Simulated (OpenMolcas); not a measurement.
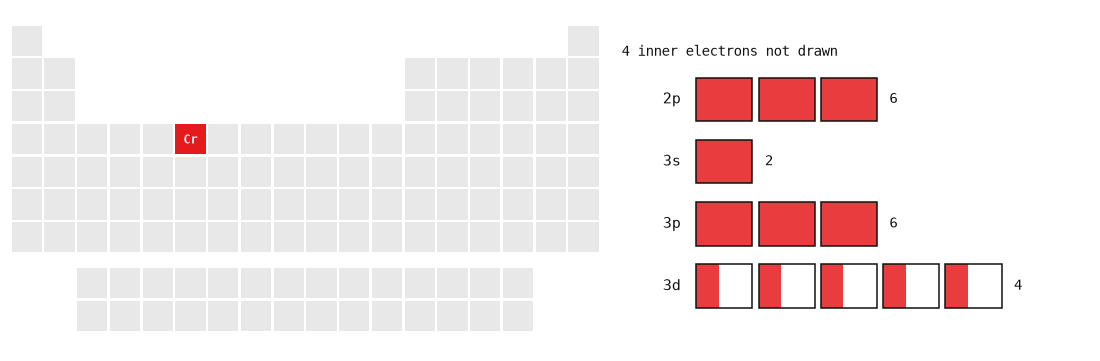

Left, the place of chromium in the periodic table; right, the outer shells of the leading configuration of the lowest level: a box for each of the 2l + 1 orbitals, shaded by the share of the shell that is filled, with the electron count at the right.

# Cr²⁺: multiconfigurational calculation (part 1 of 2)

- system: Cr²⁺, among 6 point charges of −1 e at 2.01 Å, trigonal prism (D3h), axial distortion 0.89, whose field is part of the energies.
- method: state-averaged CASSCF, active space 4 electrons in the shell 3d, basis ANO-RCC-VDZP, DKH2 scalar Hamiltonian, spin-orbit coupling by RASSI with atomic mean-field integrals (OpenMolcas)

Input:
```
&GATEWAY
Coord
1

Cr 0.0 0.0 0.0
Basis=ANO-RCC-VDZP
Group=NoSym
NoMove
AngMom=0.0 0.0 0.0
AMFI
XField
6 Angstrom 0
1.388648 0.000000 1.453188 -1.000000
-0.694324 1.202605 1.453188 -1.000000
-0.694324 -1.202605 1.453188 -1.000000
1.388648 0.000000 -1.453188 -1.000000
-0.694324 1.202605 -1.453188 -1.000000
-0.694324 -1.202605 -1.453188 -1.000000
&SEWARD
&RASSCF
FileOrb=start.orb
Symmetry=1
Spin=5
nActEl=4 0 0
Inactive=9
Ras2=5
CIRoot=5 5 1
SDav=5
CIMx=300
Iter=120 100
PrWF=0.3
OrbListing=Nothing
MaxOrb=0
>>> COPY $Project.JobIph JOB001
&RASSCF
FileOrb=start.orb
Symmetry=1
Spin=3
nActEl=4 0 0
Inactive=9
Ras2=5
CIRoot=45 45 1
SDav=45
CIMx=300
Iter=120 100
PrWF=0.3
OrbListing=Nothing
MaxOrb=0
>>> COPY $Project.JobIph JOB002
&RASSCF
FileOrb=start.orb
Symmetry=1
Spin=1
nActEl=4 0 0
Inactive=9
Ras2=5
CIRoot=50 50 1
SDav=50
CIMx=300
Iter=120 100
PrWF=0.3
OrbListing=Nothing
MaxOrb=0
>>> COPY $Project.JobIph JOB003
&RASSI
NrOfJobIphs=3 5 45 50
1 2 3 4 5
1 2 3 4 5 6 7 8 9 10 11 12 13 14 15 16 17 18 19 20 21 22 23 24 25 26 27
28 29 30 31 32 33 34 35 36 37 38 39 40 41 42 43 44 45
1 2 3 4 5 6 7 8 9 10 11 12 13 14 15 16 17 18 19 20 21 22 23 24 25 26 27
28 29 30 31 32 33 34 35 36 37 38 39 40 41 42 43 44 45 46 47 48 49 50
IphNames
JOB001
JOB002
JOB003
EJob
SpinOrbit
DIPRint=1.0
SOCoupling=1000.0
Subsets=2
Property=9
'ANGMOM' 1 'ANGMOM' 2 'ANGMOM' 3 'MLTPL  1' 1 'MLTPL  1' 2 'MLTPL  1' 3
'AMFI' 1 'AMFI' 2 'AMFI' 3
SOProperty=3
'ANGMOM' 1 'ANGMOM' 2 'ANGMOM' 3
```

The file start.orb holds starting orbitals from an earlier step. A driver script formed the levels outside the program, from RASSI's spin-orbit matrix and the active-space energies, averaged over the components of each term or state.

Hardware: 1 thread of Arm Neoverse V1, 24 GiB of memory available, shared host.

Run as:
```bash
OMP_NUM_THREADS=1 MOLCAS_MEM=1689 MOLCAS_PROJECT=a pymolcas a.inp > a.log  # once for each step of the input, in one work folder
```

Output (extracts):
```
--- SEWARD ---
Basis set label: CR.ANO-RCC...5S4P2D1F.

      Electronic valence basis set:
      ------------------
      Associated Effective Charge  24.000000 au
      Associated Actual Charge     24.000000 au
      Nuclear Model: Point charge

      Shell  nPrim  nBasis  Cartesian Spherical Contaminant
         s      21       5        X
         p      15       4        X
         d      10       2                 X
         f       6       1                 X
                  Relativistic Douglas-Kroll-Hess integrals:
                    - DKH order of Hamiltonian: 2
                    - DKH order of Properties : 0
                  Atomic mean-field integrals
--- RASSCF ---
Wave function specifications:
      -----------------------------

      Number of closed shell electrons          18
      Number of electrons in active shells       4
      Max number of holes in RAS1 space          0
      Max nr of electrons in RAS3 space          0
      Number of inactive orbitals                9
      Number of active orbitals                  5
      Number of secondary orbitals              20
      Spin quantum number                      2.0
      State symmetry                             1
Orbital specifications:
      -----------------------

      Symmetry species                           1
                                                 a
      Frozen orbitals                            0
      Inactive orbitals                          9
      Active orbitals                            5
      RAS1 orbitals                              0
      RAS2 orbitals                              5
      RAS3 orbitals                              0
      Secondary orbitals                        20
      Deleted orbitals                           0
      Number of basis functions                 34
      Number of CSFs                             5
      Number of root(s) required                 5
      Iter CI   SX   CI       RASSCF       Energy    max ROT     max BLB   max BLB  Level Ln srch  Step   QN
          iter iter root      energy       change     param      element    value   shift minimum  type update
 Nr of preliminary CI iterations:   1
      Total energies have been shifted. Add                -1000.00 au
        1   1    8    0   -51.95449533    0.00E+00   1.17E-01*   9  22 1 -1.83E-01*  0.31   0.00    SX    NO
        2   1    8    0   -52.01506194   -6.06E-02*  4.73E-02    7  20 1  1.44E-01*  0.49   0.00    SX    NO
        3   1    7    0   -52.02587138   -1.08E-02* -1.87E-02    9  22 1 -4.11E-02*  0.41   0.00    SX    NO
        4   1    7    0   -52.02765622   -1.78E-03*  1.55E-02    7  20 1  2.10E-02*  0.44   0.00    SX    NO
        5   1    6    0   -52.02804864   -3.92E-04*  6.28E-03    9  22 1 -8.86E-03*  0.42   0.81    QN   YES
        6   1    7    0   -52.02814811   -9.95E-05*  3.45E-03    9  22 1 -2.10E-03*  0.43   1.55    LS   YES
        7   1    7    0   -52.02816257   -1.45E-05* -5.14E-03    7  20 1  1.81E-03*  0.43   1.01    QN   YES
        8   1    6    0   -52.02817619   -1.36E-05* -2.10E-03   12  25 1 -5.63E-04*  0.43   1.41    LS   YES
        9   1    6    0   -52.02817745   -1.26E-06*  2.65E-04    7  20 1 -2.65E-04*  0.42   1.00    QN   YES
       10   1    6    0   -52.02817773   -2.82E-07*  1.83E-04    7  20 1 -7.92E-05   0.42   1.69    LS   YES
       11   1    5    0   -52.02817779   -5.67E-08* -3.82E-05    7  20 1  4.91E-05   0.42   1.00    QN   YES
       12   1    5    0   -52.02817779   -5.00E-09  -2.52E-05    7  20 1  1.74E-05   0.42   1.62    QN   YES
      Convergence after 12 iterations
       13   1    5    0   -52.02817779   -8.88E-10  -2.52E-05   12  16 1 -8.60E-07   0.42   1.62    QN   YES
      Natural orbitals and occupation numbers for root  1
      sym 1:   1.000000   0.000000   1.000000   1.000000   1.000000
      Natural orbitals and occupation numbers for root  2
      sym 1:   1.000000   1.000000   1.000000   0.000000   1.000000
      Natural orbitals and occupation numbers for root  3
      sym 1:   1.000000   1.000000   0.000000   1.000000   1.000000
::    RASSCF root number  1 Total energy:  -1052.04156328
::    RASSCF root number  2 Total energy:  -1052.04156327
::    RASSCF root number  3 Total energy:  -1052.03467923
::    RASSCF root number  4 Total energy:  -1052.01154159
::    RASSCF root number  5 Total energy:  -1052.01154159
--- RASSCF ---
Wave function specifications:
      -----------------------------

      Number of closed shell electrons          18
      Number of electrons in active shells       4
      Max number of holes in RAS1 space          0
      Max nr of electrons in RAS3 space          0
      Number of inactive orbitals                9
      Number of active orbitals                  5
      Number of secondary orbitals              20
      Spin quantum number                      1.0
      State symmetry                             1
Orbital specifications:
      -----------------------

      Symmetry species                           1
                                                 a
      Frozen orbitals                            0
      Inactive orbitals                          9
      Active orbitals                            5
      RAS1 orbitals                              0
      RAS2 orbitals                              5
      RAS3 orbitals                              0
      Secondary orbitals                        20
      Deleted orbitals                           0
      Number of basis functions                 34
      Number of CSFs                            45
      Number of root(s) required                45
      Iter CI   SX   CI       RASSCF       Energy    max ROT     max BLB   max BLB  Level Ln srch  Step   QN
          iter iter root      energy       change     param      element    value   shift minimum  type update
 Nr of preliminary CI iterations:   1
      Total energies have been shifted. Add                -1000.00 au
        1   1    7    0   -51.89328007    0.00E+00  -1.40E-02   10  23 1 -1.61E-02*  0.42   0.00    SX    NO
        2   1    7    0   -51.89455558   -1.28E-03*  2.68E-03    7  20 1 -1.97E-02*  0.39   0.00    SX    NO
        3   1    7    0   -51.89473777   -1.82E-04* -3.16E-03    7  20 1  3.21E-03*  0.40   0.00    SX    NO
        4   1    6    0   -51.89477214   -3.44E-05*  1.09E-03    9  22 1 -3.37E-03*  0.40   0.00    SX    NO
        5   1    6    0   -51.89478012   -7.98E-06* -1.02E-03    7  20 1  9.34E-04*  0.40   0.83    QN   YES
        6   1    6    0   -51.89478254   -2.42E-06* -6.56E-04   12  15 1  2.31E-04*  0.40   1.64    LS   YES
        7   1    6    0   -51.89478298   -4.37E-07*  5.45E-04    9  22 1 -3.07E-04*  0.40   1.00    QN   YES
        8   1    5    0   -51.89478329   -3.08E-07* -2.31E-04   10  23 1  5.91E-05   0.40   1.40    QN   YES
        9   1    5    0   -51.89478332   -3.75E-08* -1.78E-05    7  20 1  2.56E-05   0.40   1.08    QN   YES
       10   1    4    0   -51.89478333   -1.14E-09  -9.87E-06    7  20 1  6.65E-06   0.40   1.31    QN   YES
      Convergence after 10 iterations
       11   1    4    0   -51.89478333   -1.15E-10  -9.87E-06    6  16 1 -8.55E-07   0.40   1.31    QN   YES
      Natural orbitals and occupation numbers for root  1
      sym 1:   0.969007   0.108746   1.844495   0.108745   0.969007
      Natural orbitals and occupation numbers for root  2
      sym 1:   1.004256   0.500002   1.000004   0.499999   0.995739
      Natural orbitals and occupation numbers for root  3
      sym 1:   0.995739   0.499999   1.004255   0.500002   1.000004
::    RASSCF root number  1 Total energy:  -1051.95552163
::    RASSCF root number  2 Total energy:  -1051.95499115
::    RASSCF root number  3 Total energy:  -1051.95499115
::    RASSCF root number  4 Total energy:  -1051.95383117
::    RASSCF root number  5 Total energy:  -1051.95383116
::    RASSCF root number  6 Total energy:  -1051.94999996
::    RASSCF root number  7 Total energy:  -1051.94989144
::    RASSCF root number  8 Total energy:  -1051.94771112
::    RASSCF root number  9 Total energy:  -1051.94771111
::    RASSCF root number 10 Total energy:  -1051.94429427
::    RASSCF root number 11 Total energy:  -1051.94429426
::    RASSCF root number 12 Total energy:  -1051.94273590
::    RASSCF root number 13 Total energy:  -1051.94273590
::    RASSCF root number 14 Total energy:  -1051.93629095
::    RASSCF root number 15 Total energy:  -1051.93629094
::    RASSCF root number 16 Total energy:  -1051.93204425
::    RASSCF root number 17 Total energy:  -1051.93124365
::    RASSCF root number 18 Total energy:  -1051.93100858
::    RASSCF root number 19 Total energy:  -1051.93003172
::    RASSCF root number 20 Total energy:  -1051.93003172
::    RASSCF root number 21 Total energy:  -1051.92098260
::    RASSCF root number 22 Total energy:  -1051.91731232
::    RASSCF root number 23 Total energy:  -1051.91141351
::    RASSCF root number 24 Total energy:  -1051.91141351
::    RASSCF root number 25 Total energy:  -1051.91089991
::    RASSCF root number 26 Total energy:  -1051.91086050
::    RASSCF root number 27 Total energy:  -1051.90515649
::    RASSCF root number 28 Total energy:  -1051.90515649
::    RASSCF root number 29 Total energy:  -1051.90089376
::    RASSCF root number 30 Total energy:  -1051.90089376
--- RASSCF ---
Wave function specifications:
      -----------------------------

      Number of closed shell electrons          18
      Number of electrons in active shells       4
      Max number of holes in RAS1 space          0
      Max nr of electrons in RAS3 space          0
      Number of inactive orbitals                9
      Number of active orbitals                  5
      Number of secondary orbitals              20
      Spin quantum number                      0.0
      State symmetry                             1
Orbital specifications:
      -----------------------

      Symmetry species                           1
                                                 a
      Frozen orbitals                            0
      Inactive orbitals                          9
      Active orbitals                            5
      RAS1 orbitals                              0
      RAS2 orbitals                              5
      RAS3 orbitals                              0
      Secondary orbitals                        20
      Deleted orbitals                           0
      Number of basis functions                 34
      Number of CSFs                            50
      Number of root(s) required                50
      Iter CI   SX   CI       RASSCF       Energy    max ROT     max BLB   max BLB  Level Ln srch  Step   QN
          iter iter root      energy       change     param      element    value   shift minimum  type update
 Nr of preliminary CI iterations:   1
      Total energies have been shifted. Add                -1000.00 au
        1   1    7    0   -51.82883070    0.00E+00   7.92E-03   11  26 1 -9.65E-03*  0.39   0.00    SX    NO
        2   1    7    0   -51.82913831   -3.08E-04*  1.41E-03    7  20 1 -9.96E-03*  0.38   0.00    SX    NO
        3   1    6    0   -51.82918457   -4.63E-05* -1.74E-03    8  21 1  1.92E-03*  0.38   0.00    SX    NO
        4   1    6    0   -51.82919404   -9.47E-06* -5.58E-04    9  22 1 -1.83E-03*  0.38   0.00    SX    NO
        5   1    6    0   -51.82919641   -2.37E-06*  5.39E-04    8  21 1  5.81E-04*  0.38   0.79    QN   YES
        6   1    6    0   -51.82919717   -7.56E-07*  3.08E-04   14  15 1 -1.30E-04*  0.38   1.57    LS   YES
        7   1    6    0   -51.82919728   -1.15E-07* -3.44E-04    9  22 1 -1.98E-04*  0.38   1.00    QN   YES
        8   1    5    0   -51.82919740   -1.18E-07* -1.61E-04   11  26 1  3.92E-05   0.38   1.47    LS   YES
        9   1    5    0   -51.82919741   -1.34E-08* -1.69E-05    7  20 1  4.23E-05   0.38   1.00    QN   YES
       10   1    4    0   -51.82919742   -2.69E-09  -1.26E-05    6  16 1  1.24E-05   0.38   1.49    QN   YES
      Convergence after 10 iterations
       11   1    4    0   -51.82919742   -3.69E-10  -1.26E-05    6  16 1 -9.88E-07   0.38   1.49    QN   YES
      Natural orbitals and occupation numbers for root  1
      sym 1:   0.999964   0.078452   1.844750   0.076937   0.999897
      Natural orbitals and occupation numbers for root  2
      sym 1:   0.999929   0.076937   1.844750   0.078452   0.999932
      Natural orbitals and occupation numbers for root  3
      sym 1:   1.006681   0.500008   0.999972   0.500015   0.993324
::    RASSCF root number  1 Total energy:  -1051.91674480
::    RASSCF root number  2 Total energy:  -1051.91674480
::    RASSCF root number  3 Total energy:  -1051.91187278
::    RASSCF root number  4 Total energy:  -1051.91187278
::    RASSCF root number  5 Total energy:  -1051.91185758
::    RASSCF root number  6 Total energy:  -1051.90586875
::    RASSCF root number  7 Total energy:  -1051.90565235
::    RASSCF root number  8 Total energy:  -1051.90345354
::    RASSCF root number  9 Total energy:  -1051.90345354
::    RASSCF root number 10 Total energy:  -1051.90307894
::    RASSCF root number 11 Total energy:  -1051.90307883
::    RASSCF root number 12 Total energy:  -1051.89971990
::    RASSCF root number 13 Total energy:  -1051.89971990
::    RASSCF root number 14 Total energy:  -1051.88931289
::    RASSCF root number 15 Total energy:  -1051.88931288
::    RASSCF root number 16 Total energy:  -1051.88667600
::    RASSCF root number 17 Total energy:  -1051.88499080
::    RASSCF root number 18 Total energy:  -1051.88499080
::    RASSCF root number 19 Total energy:  -1051.88252941
::    RASSCF root number 20 Total energy:  -1051.88239348
::    RASSCF root number 21 Total energy:  -1051.88239348
::    RASSCF root number 22 Total energy:  -1051.88231048
::    RASSCF root number 23 Total energy:  -1051.87190740
::    RASSCF root number 24 Total energy:  -1051.87071799
::    RASSCF root number 25 Total energy:  -1051.87071799
::    RASSCF root number 26 Total energy:  -1051.85950889
::    RASSCF root number 27 Total energy:  -1051.85950888
::    RASSCF root number 28 Total energy:  -1051.84221273
::    RASSCF root number 29 Total energy:  -1051.84220246
::    RASSCF root number 30 Total energy:  -1051.83211724
```

(Continued in part 2.) Outcome of the run: converged.

The OpenMolcas run behind this took 26 s on one thread of Arm Neoverse V1. The machine was shared, so the time is rough.
